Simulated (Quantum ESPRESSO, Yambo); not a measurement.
A series of runs on PbO (Massicot).

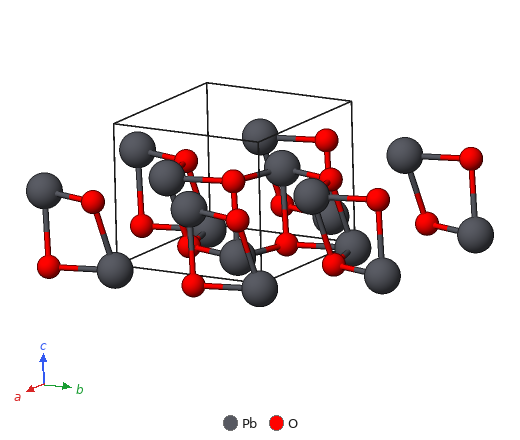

The structure (lead dark grey, oxygen red). 2×2×1 cells are drawn.

The structure is orthorhombic, space group Pbcm (No. 57). The conventional cell has a = 5.893 Å, b = 5.490 Å, c = 4.753 Å, α = 90.00°, β = 90.00°, γ = 90.00°. Pb has 4 O at 2.22 to 2.48 Å nearest. O has 4 Pb at 2.22 to 2.48 Å nearest. Farther neighbours and most contacts between anions are not listed.

```
Pb O
1.0
     5.89310    0.00000    0.00000
     0.00000    5.49040    0.00000
     0.00000    0.00000    4.75280
Pb O
4 4
Cartesian
  1.3536 5.4267 1.1882
  4.5395 0.0637 3.5646
  1.3536 2.8089 3.5646
  4.5395 2.6815 1.1882
  5.0993 0.5035 1.1882
  0.7938 4.9869 3.5646
  5.0993 2.2417 3.5646
  0.7938 3.2487 1.1882
```

The cell and positions come from the Crystallography Open Database and are kept as given unless a step says otherwise. Spin-orbit coupling is left out unless a run names it.

G0W0 on PBEsol (2×2×4 mesh, Godby-Needs plasmon pole) with the bands raised and the other setting held. Program: Yambo 5.3.0.

```tsv
run	1000 / bands	G0W0 gap (eV)
354 bands, screening to 88.4 eV	2.825	2.890
269 bands, screening to 88.4 eV	3.717	2.891
194 bands, screening to 88.4 eV	5.155	2.899
131 bands, screening to 88.4 eV	7.634	2.930
73 bands, screening to 88.4 eV	13.7	3.329
```

Fit the values against 1000 / bands by a straight line and predict the withheld run, 93 bands, screening to 88.4 eV (1000 / bands = 10.75). How good is the prediction?

Least squares: the means are x = 6.606 and y = 2.988 eV; Σ(x − x̄)(y − ȳ) = 3.137 and Σ(x − x̄)² = 76.11, so the slope is 0.04122.

G0W0: 2.716 +0.0412 x eV, with an r.m.s. residual of 0.059 eV. It predicts 3.159 eV; the run gave 3.050 eV, a miss of −0.109 eV, 25 % of the range of the series. The form is too simple for this series: the cheapest rung is not yet where the law holds.

With all rows in place the slope between neighbours lies between +0.001019 and +0.09455, so the series is no line and its intercept is not to be trusted; the two rows nearest to it give 2.887 eV.

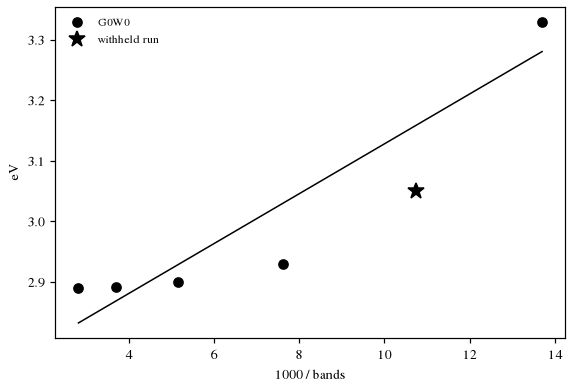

The fit and the withheld run.

Bands and cutoff are coupled, so one setting never gives the basis limit.

Limits: not at the basis limit; no spin-orbit coupling; coarse k mesh.

Measured cost of this study's runs, whether or not they are used above (PBEsol, PbO, 8 atoms, cutoff 76 Ry), on shared hosts:

| program | run | k-mesh | bands | screening cutoff | frequencies | hardware | wall time |
| --- | --- | --- | --- | --- | --- | --- | --- |
| Quantum ESPRESSO's pw.x | SCF | 4×4×4 | – | – | – | 8 MPI ranks of AMD EPYC 7R43 (Zen 3) | 92 s |
| Quantum ESPRESSO's pw.x | states at fixed density | 2×2×4 | 354 | – | – | 8 MPI ranks of AMD EPYC 7R43 (Zen 3) | 96 s |

Each time is that of one step. Some steps read the files of earlier runs, which need not all be listed here.

[Paths, hosts, dates, memory and timing lines, banners, echoed tables and standing remarks are left out of the program output.]

[Logs are printed without paths, hosts, clocks, repeated set-up lines and the standing remarks that a program may print on its own settings, such as how far it seeks lower states.]

[Runs of the session that timed out or met a known fault of the program may be left out.]

[Hosts, paths, dates, database ids (printed as entryN), source tags and the programs' standing remarks are cut or masked in the printed files.]

[This study's Quantum ESPRESSO runs used version 7.5.]
